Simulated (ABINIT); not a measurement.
**Quasiparticle gap of Ca2Ge (Fm-3m) in ABINIT**

Aim: the G0W0 gap of Ca2Ge (Fm-3m) on LDA, step by step.

Calculated with ABINIT 10.8.3; LDA and many-body steps on it, plane waves.

### 1. The structure

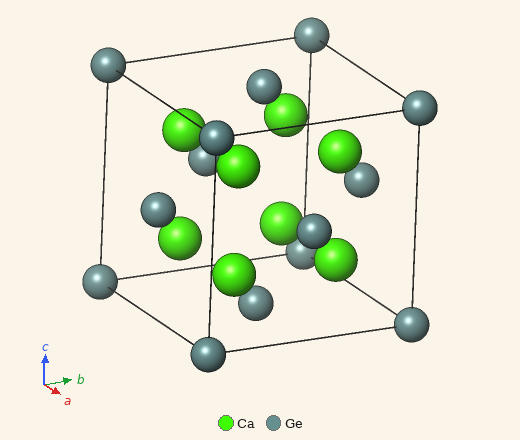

The cell as given, slightly off an axis (calcium green, germanium teal). This picture shows the conventional cell, with its axes. Some periodic images of atoms are drawn too.

The cell and positions are those that the Materials Project relaxed with its own functionals (PBE, PBE+U or r2SCAN), kept fixed.

### 2. Ground state

This step: ABINIT 10.8.3; DFT, LDA, plane waves, norm-conserving pseudopotentials.

The ground-state density comes first.

run.abi

```
acell 3*1.0 Angstrom
rprim 
  -0.000000000000 3.593705330000 3.593705330000
  3.593705330000 -0.000000000000 3.593705330000
  3.593705330000 3.593705330000 -0.000000000000
ntypat 2
znucl 20 32
natom 3
typat 1 1 2
xred 
  0.750000000000 0.750000000000 0.750000000000
  0.250000000000 0.250000000000 0.250000000000
  0.000000000000 0.000000000000 0.000000000000
pp_dirpath "pseudos"
pseudos "Ca.upf, Ge.upf"
ecut 56
ngkpt 6 6 6
nshiftk 1
shiftk 0 0 0
kptopt 1
chksymbreak 0
nband 26
occopt 1
tolvrs 1e-10
nstep 60
prtwf 0
optforces 0
optstress 0
indata_prefix "in"
outdata_prefix "out"
tmpdata_prefix "tmp"
```

Launch:

```bash
$ OMP_NUM_THREADS=1 mpirun -n 4 abinit run.abi > log
```

Numbers of over 12 decimals in the logs are rounded to 6 here.

Log:

```text
.Version 10.8.3 of ABINIT. v10.8.2 released Aug 2026.

 Symmetries : space group Fm -3 m (#225); Bravais cF (face-center cubic)
================================================================================
 Values of the parameters that define the memory need of the present run
     intxc =       0    ionmov =       0      iscf =       7    lmnmax =       6
     lnmax =       6     mgfft =      72  mpssoang =       3    mqgrid =    3001
     natom =       3  nloc_mem =       1    nspden =       1   nspinor =       1
    nsppol =       1      nsym =      48    n1xccc =    2501    ntypat =       2
    occopt =       1   xclevel =       1
-    mband =          26        mffmem =           1         mkmem =           4
       mpw =       12587          nfft =      373248          nkpt =          16
================================================================================
  Rough estimation (10% accuracy) of disk space for files :
================================================================================

--------------------------------------------------------------------------------
------------- Echo of variables that govern the present computation ------------
--------------------------------------------------------------------------------
 -outvars: echo values of preprocessed input variables --------
            acell      1.8897261259E+00  1.8897261259E+00  1.8897261259E+00 Bohr

      chksymbreak           0
             ecut      5.60000000E+01 Hartree
-          fftalg         312

              ixc       -1012
              kpt      0.00000000E+00  0.00000000E+00  0.00000000E+00
                       1.66666667E-01  0.00000000E+00  0.00000000E+00
                       3.33333333E-01  0.00000000E+00  0.00000000E+00
                       5.00000000E-01  0.00000000E+00  0.00000000E+00
                       1.66666667E-01  1.66666667E-01  0.00000000E+00
                       3.33333333E-01  1.66666667E-01  0.00000000E+00
                       5.00000000E-01  1.66666667E-01  0.00000000E+00
                      -3.33333333E-01  1.66666667E-01  0.00000000E+00
                      -1.66666667E-01  1.66666667E-01  0.00000000E+00
   [... 5 further rows ...]
                      -3.33333333E-01  3.33333333E-01  1.66666667E-01
                      -3.33333333E-01  5.00000000E-01  1.66666667E-01
         kptrlatt        6    0    0      0    6    0      0    0    6
          kptrlen      5.76245543E+01
P           mkmem           4
            natom           3
            nband          26
            ngfft          72      72      72
             nkpt          16
            nstep          60
             nsym          48
           ntypat           2
              occ      2.000000  2.000000  2.000000  2.000000  2.000000  2.000000
                       2.000000  2.000000  2.000000  2.000000  2.000000  2.000000
                       2.000000  2.000000  2.000000  2.000000  2.000000  2.000000
                       2.000000  2.000000  2.000000  0.000000  0.000000  0.000000
                       0.000000  0.000000
        optforces           0
        optstress           0
            prtwf           0
            rprim     -0.0000000000E+00  3.5937053300E+00  3.5937053300E+00
[...]
spgroup         225

           tolvrs      1.00000000E-10

             xred      7.5000000000E-01  7.5000000000E-01  7.5000000000E-01
[...]
znucl       20.00000   32.00000

================================================================================

 chkinp: Checking input parameters for consistency.

================================================================================
== DATASET  1 ==================================================================
-   mpi_nproc: 4, omp_nthreads: 1 (-1 if OMP is not activated)

--- !DatasetInfo
iteration_state: {dtset: 1, }
dimensions: {natom: 3, nkpt: 16, mband: 26, nsppol: 1, nspinor: 1, nspden: 1, mpw: 12587, }
cutoff_energies: {ecut:  56.0, pawecutdg:  -1.0, }
electrons: {nelect:   4.20000000E+01, charge:   0.00000000E+00, occopt:   1.00000000E+00, tsmear:   1.00000000E-02, }

 Real(R)+Recip(G) space primitive vectors, cartesian coordinates (Bohr,Bohr^-1):
 R(1)=  0.0000000  6.7911189  6.7911189  G(1)= -0.0736256  0.0736256  0.0736256
 R(2)=  6.7911189  0.0000000  6.7911189  G(2)=  0.0736256 -0.0736256  0.0736256
 R(3)=  6.7911189  6.7911189  0.0000000  G(3)=  0.0736256  0.0736256 -0.0736256
 Unit cell volume ucvol=  6.2640323E+02 bohr^3
 Angles (23,13,12)=  6.00000000E+01  6.00000000E+01  6.00000000E+01 degrees

 getcut: wavevector=  0.0000  0.0000  0.0000  ngfft=  72  72  72
         ecut(hartree)=     56.000   => boxcut(ratio)=   2.22545

 getcut : COMMENT -
  Note that boxcut > 2.2 ; recall that boxcut=Gcut(box)/Gcut(sphere) = 2
  is sufficient for exact treatment of convolution.
  Such a large boxcut is a waste : you could raise ecut
  e.g. ecut=   69.336528 Hartrees makes boxcut=2

--- Pseudopotential description ------------------------------------------------
- Ca Generated using ONCVPSP code by D. R. Hamann
- 20.00000  10.00000  180309                  znucl, zion, pspdat
12 -1012 2 -1 1724                            pspcod,pspxc,lmax,lloc,mmax
     nproj     2     2     2
  pspatm : epsatm=   12.51424511
         --- l  ekb(1:nproj) -->
[...]
pspatm: atomic psp has been read  and splines computed

- Ge Generated using ONCVPSP code by D. R. Hamann
- 32.00000  22.00000  201201                  znucl, zion, pspdat
12 -1012 2 -1 1524                            pspcod,pspxc,lmax,lloc,mmax
     nproj     2     2     2
  pspatm : epsatm=   22.63792625
         --- l  ekb(1:nproj) -->
[...]
pspatm: atomic psp has been read  and splines computed

   2.00198949E+03                                ecore*ucvol(ha*bohr**3)
--------------------------------------------------------------------------------

_setup2: Arith. and geom. avg. npw (full set) are   12536.375   12536.354

================================================================================

--- !BeginCycle
iteration_state: {dtset: 1, }
solver: {iscf: 7, nstep: 60, nline: 4, wfoptalg: 0, }
tolerances: {tolvrs: 1.00E-10, }

     iter   Etot(hartree)      deltaE(h)  residm     vres2
 ETOT  1  -353.73715264574    -3.537E+02 1.051E+00 4.652E+03
 ETOT  2  -355.80032450459    -2.063E+00 3.362E-02 1.702E+04
 ETOT  3  -356.66314474971    -8.628E-01 1.748E-02 3.528E+03
 ETOT  4  -356.85333488874    -1.902E-01 8.286E-03 2.565E+02
 ETOT  5  -356.87119028605    -1.786E-02 2.669E-02 7.244E+00
 ETOT  6  -356.87148162804    -2.913E-04 2.328E-03 4.711E+00
 ETOT  7  -356.87172182082    -2.402E-04 1.272E-03 1.651E-01
 ETOT  8  -356.87171874609     3.075E-06 3.627E-04 2.195E-01
 ETOT  9  -356.87172937988    -1.063E-05 7.392E-04 2.293E-03
 ETOT 10  -356.87172958804    -2.082E-07 3.005E-04 4.383E-05
 ETOT 11  -356.87172959215    -4.106E-09 3.816E-04 1.450E-07
 ETOT 12  -356.87172959221    -6.480E-11 2.257E-04 1.191E-07
 ETOT 13  -356.87172959215     6.804E-11 2.678E-04 8.983E-10
 ETOT 14  -356.87172959223    -8.572E-11 2.342E-04 2.167E-11

 At SCF step   14       vres2   =  2.17E-11 < tolvrs=  1.00E-10 =>converged.

--- !ResultsGS
iteration_state: {dtset: 1, }
comment   : Summary of ground state results
lattice_vectors:
- [ -0.0000000,   6.7911189,   6.7911189, ]
- [  6.7911189,  -0.0000000,   6.7911189, ]
- [  6.7911189,   6.7911189,  -0.0000000, ]
lattice_lengths: [   9.60409,    9.60409,    9.60409, ]
lattice_angles: [ 60.000,  60.000,  60.000, ] # degrees, (23, 13, 12)
lattice_volume:   6.2640323E+02
convergence: {deltae: -8.572E-11, res2:  2.167E-11, residm:  2.342E-04, diffor:  0.000E+00, }
etotal    :  -3.56871730E+02
entropy   :   0.00000000E+00
fermie    :   1.45673229E-01
cartesian_stress_tensor: null
pressure_GPa: null
xred      :
- [  7.5000E-01,   7.5000E-01,   7.5000E-01, Ca]
- [  2.5000E-01,   2.5000E-01,   2.5000E-01, Ca]
- [  0.0000E+00,   0.0000E+00,   0.0000E+00, Ge]
cartesian_forces: null
force_length_stats: {min: null, max: null, mean: null, }

 Integrated electronic density in atomic spheres:
 ------------------------------------------------
 Atom  Sphere_radius  Integrated_density
[...]
2        2.00000          7.57204997
    3        2.00000         19.54495617
================================================================================

 ----iterations are completed or convergence reached----

 Mean square residual over all n,k,spin=   18.139E-07; max=  23.419E-05
 reduced coordinates (array xred) for    3 atoms
       0.750000000000      0.750000000000      0.750000000000
       0.250000000000      0.250000000000      0.250000000000
       0.000000000000      0.000000000000      0.000000000000
 rms dE/dt=  0.0000E+00; max dE/dt=  0.0000E+00; dE/dt below (all hartree)
    1       0.000000000000      0.000000000000      0.000000000000
    2       0.000000000000      0.000000000000      0.000000000000
    3       0.000000000000      0.000000000000      0.000000000000

 cartesian coordinates (angstrom) at end:
    1      5.390558     5.390558     5.390558
    2      1.796853     1.796853     1.796853
    3      0.000000     0.000000     0.000000
 length scales=  1.889726125908  1.889726125908  1.889726125908 bohr
              =  1.000000000000  1.000000000000  1.000000000000 angstroms
 prteigrs : about to open file out_EIG
 Fermi (or HOMO) energy (hartree) =   0.14567   Average Vxc (hartree)=  -0.32907
 Eigenvalues (hartree) for nkpt=  16  k points:
 kpt#   1, nband= 26, wtk=  0.00463, kpt=  0.0000  0.0000  0.0000 (reduced coord)
  -5.76326   -3.83903   -3.83903   -3.83903   -1.33658   -1.33495   -0.68628   -0.68628
  -0.68628   -0.68540   -0.68540   -0.64891   -0.64891   -0.64891   -0.64433   -0.64433
  -0.64433   -0.12315    0.13115    0.13115    0.13115    0.18857    0.21225    0.21225
   0.32734    0.32734
 prteigrs : prtvol=0 or 1, do not print more k-points.

--- !EnergyTerms
iteration_state     : {dtset: 1, }
comment             : Components of total free energy in Hartree
kinetic             :  1.60074803542061E+02
hartree             :  1.59564822631094E+02
xc                  : -4.16265689755198E+01
Ewald energy        : -1.49448713032793E+02
psp_core            :  3.19600760948345E+00
local_psp           : -4.23208708268646E+02
non_local_psp       : -6.54233730979103E+01
total_energy        : -3.56871729592231E+02
total_energy_eV     : -9.71097447420549E+03
band_energy         : -5.40255096041064E+01

== END DATASET(S) ==============================================================
================================================================================

 -outvars: echo values of variables after computation  --------
           etotal     -3.5687172959E+02
            nband          26
             nkpt          16
          spgroup         225
 [... the other variables as echoed above ...]

 Calculation completed.
```

Run time: 68 s. Hardware: 4 MPI ranks of Intel Xeon Platinum 8488C (Sapphire Rapids), shared host; peak memory 0.7 GiB; 4.5 min of CPU time.

This step gave:

* total energy: -9710.9745 eV
* gap: 0.5480 eV
* k of the valence top: 0.5, 0.5, 0
* k of the conduction bottom: 0.5, 0.5, 0
* least direct gap: 0.5480 eV

The gap is direct, at (0.500, 0.500, 0.000).

### 3. Empty states on the mesh, 2×2×2 mesh, 90 bands

The sums over transitions need many empty states on a uniform mesh; this step solves for them.

run.abi: that of step 2 with these lines changed.

```diff
@@ -16,3 +16,3 @@
 ecut 56
-ngkpt 6 6 6
+ngkpt 2 2 2
 nshiftk 1
@@ -21,9 +21,10 @@
 chksymbreak 0
-nband 26
-occopt 1
-tolvrs 1e-10
+iscf -2
+irdden 1
+istwfk *1
+nband 90
+nbdbuf 8
+tolwfr 1e-09
 nstep 60
-prtwf 0
-optforces 0
-optstress 0
+prtvol 0
 indata_prefix "in"
```

Log:

```text
.Version 10.8.3 of ABINIT. v10.8.2 released Aug 2026.

 Symmetries : space group Fm -3 m (#225); Bravais cF (face-center cubic)
[... echo of the input left out ...]
== DATASET  1 ==================================================================
-   mpi_nproc: 4, omp_nthreads: 1 (-1 if OMP is not activated)
-    --> not optimal distribution: autoparal keyword recommended in input file <--

--- !DatasetInfo
iteration_state: {dtset: 1, }
dimensions: {natom: 3, nkpt: 3, mband: 90, nsppol: 1, nspinor: 1, nspden: 1, mpw: 12558, }
cutoff_energies: {ecut:  56.0, pawecutdg:  -1.0, }
electrons: {nelect:   4.20000000E+01, charge:   0.00000000E+00, occopt:   1.00000000E+00, tsmear:   1.00000000E-02, }

 Real(R)+Recip(G) space primitive vectors, cartesian coordinates (Bohr,Bohr^-1):
 R(1)=  0.0000000  6.7911189  6.7911189  G(1)= -0.0736256  0.0736256  0.0736256
 R(2)=  6.7911189  0.0000000  6.7911189  G(2)=  0.0736256 -0.0736256  0.0736256
 R(3)=  6.7911189  6.7911189  0.0000000  G(3)=  0.0736256  0.0736256 -0.0736256
 Unit cell volume ucvol=  6.2640323E+02 bohr^3
 Angles (23,13,12)=  6.00000000E+01  6.00000000E+01  6.00000000E+01 degrees

 getcut: wavevector=  0.0000  0.0000  0.0000  ngfft=  72  72  72
         ecut(hartree)=     56.000   => boxcut(ratio)=   2.22545

 getcut : COMMENT -
  Note that boxcut > 2.2 ; recall that boxcut=Gcut(box)/Gcut(sphere) = 2
  is sufficient for exact treatment of convolution.
  Such a large boxcut is a waste : you could raise ecut
  e.g. ecut=   69.336528 Hartrees makes boxcut=2

--- Pseudopotential description ------------------------------------------------
- Ca Generated using ONCVPSP code by D. R. Hamann
- 20.00000  10.00000  180309                  znucl, zion, pspdat
12 -1012 2 -1 1724                            pspcod,pspxc,lmax,lloc,mmax
     nproj     2     2     2
  pspatm : epsatm=   12.51424511
         --- l  ekb(1:nproj) -->
             0   10.026170    0.975458
             1    2.942990    0.445396
             2   -3.490458   -1.115963
 pspatm: atomic psp has been read  and splines computed

- Ge Generated using ONCVPSP code by D. R. Hamann
- 32.00000  22.00000  201201                  znucl, zion, pspdat
12 -1012 2 -1 1524                            pspcod,pspxc,lmax,lloc,mmax
     nproj     2     2     2
  pspatm : epsatm=   22.63792625
         --- l  ekb(1:nproj) -->
[...]
pspatm: atomic psp has been read  and splines computed

--------------------------------------------------------------------------------

================================================================================
 prteigrs : about to open file out_EIG
 Non-SCF case, kpt    1 (  0.00000  0.00000  0.00000), residuals and eigenvalues=
  2.80E-10  9.20E-10  2.49E-10  1.46E-10  6.09E-10  3.34E-10  5.18E-10  4.64E-10
  9.62E-10  8.89E-10  9.64E-10  1.61E-10  1.96E-10  4.79E-10  1.83E-10  2.96E-10
  9.03E-10  9.57E-10  1.48E-10  4.15E-10  5.70E-10  6.01E-10  6.27E-10  6.44E-10
[...]
4.36E-04  1.00E-05
 -5.7633E+00 -3.8390E+00 -3.8390E+00 -3.8390E+00 -1.3366E+00 -1.3349E+00
 -6.8628E-01 -6.8628E-01 -6.8628E-01 -6.8540E-01 -6.8540E-01 -6.4891E-01
 -6.4891E-01 -6.4891E-01 -6.4433E-01 -6.4433E-01 -6.4433E-01 -1.2315E-01
[...]
1.3072E+00  1.3644E+00  1.3644E+00  1.3969E+00  1.3969E+00  1.3969E+00
  1.4722E+00  1.6124E+00  1.6428E+00  1.6428E+00  1.6436E+00  1.6847E+00
 prteigrs : prtvol=0 or 1, do not print more k-points.

--- !ResultsGS
iteration_state: {dtset: 1, }
comment   : Summary of ground state results
lattice_vectors:
- [ -0.0000000,   6.7911189,   6.7911189, ]
- [  6.7911189,  -0.0000000,   6.7911189, ]
- [  6.7911189,   6.7911189,  -0.0000000, ]
lattice_lengths: [   9.60409,    9.60409,    9.60409, ]
lattice_angles: [ 60.000,  60.000,  60.000, ] # degrees, (23, 13, 12)
lattice_volume:   6.2640323E+02
convergence: {deltae:  0.000E+00, res2:  0.000E+00, residm:  9.819E-10, diffor:  0.000E+00, }
etotal    :  -3.56871730E+02
entropy   :   0.00000000E+00
fermie    :   1.45673229E-01
cartesian_stress_tensor: null
pressure_GPa: null
xred      :
- [  7.5000E-01,   7.5000E-01,   7.5000E-01, Ca]
- [  2.5000E-01,   2.5000E-01,   2.5000E-01, Ca]
- [  0.0000E+00,   0.0000E+00,   0.0000E+00, Ge]
cartesian_forces: null
force_length_stats: {min: null, max: null, mean: null, }

 Integrated electronic density in atomic spheres:
 ------------------------------------------------
 Atom  Sphere_radius  Integrated_density
[...]
================================================================================

 ----iterations are completed or convergence reached----

 Mean square residual over all n,k,spin=   44.547E-11; max=  98.189E-11
 reduced coordinates (array xred) for    3 atoms
[...]
0.250000000000      0.250000000000      0.250000000000
       0.000000000000      0.000000000000      0.000000000000

 cartesian coordinates (angstrom) at end:
    1      5.390558     5.390558     5.390558
    2      1.796853     1.796853     1.796853
    3      0.000000     0.000000     0.000000
 length scales=  1.889726125908  1.889726125908  1.889726125908 bohr
              =  1.000000000000  1.000000000000  1.000000000000 angstroms
 prteigrs : about to open file out_EIG
 Eigenvalues (hartree) for nkpt=   3  k points:
 kpt#   1, nband= 90, wtk=  0.12500, kpt=  0.0000  0.0000  0.0000 (reduced coord)
[...]
1.21267    1.29870    1.29870    1.29870    1.30724    1.30724    1.30724    1.36436
   1.36436    1.39693    1.39693    1.39693    1.47225    1.61244    1.64280    1.64280
   1.64362    1.68472
 prteigrs : prtvol=0 or 1, do not print more k-points.

== END DATASET(S) ==============================================================
================================================================================

 -outvars: echo values of variables after computation  --------
            nband          90
             nkpt           3
          spgroup         225
 [... the other variables as echoed above ...]

 Calculation completed.
```

Wall time 32 s (4 MPI ranks); peak memory 0.49 GiB; 2.1 min of CPU time.

This step gave:

```yaml
gap: 0.5480 eV
k_of_the_valence_top: 0.5, 0.5, 0
k_of_the_conduction_bottom: 0.5, 0.5, 0
least_direct_gap: 0.5480 eV
k_points_computed: 3
lowest_point_of_the_top_converged_band_above_the_valence_top: 34.05 eV
```

On this mesh the gap is 0.548 eV.

(Part 1 of 2 ends here.)

[Paths, hosts, dates, memory and timing lines, banners, echoed tables and standing remarks are left out of the program output.]

[Logs are printed without paths, hosts, clocks, repeated set-up lines and the standing remarks that a program may print on its own settings, such as how far it seeks lower states.]

[Runs of the session that timed out or met a known fault of the program may be left out.]

[Hosts, paths, dates, database ids (printed as entryN), source tags and the programs' standing remarks are cut or masked in the printed files.]

[G0W0 gaps are taken among the corrected bands and points alone; a level outside them can change the order at an edge.]

[Where the unnamed code stands beside ABINIT at settings called matched, ABINIT's density can come from a denser mesh and the files from another edition; pairs whose starting gaps differed by over 0.03 eV were left out, so agreement reads better than it is.]
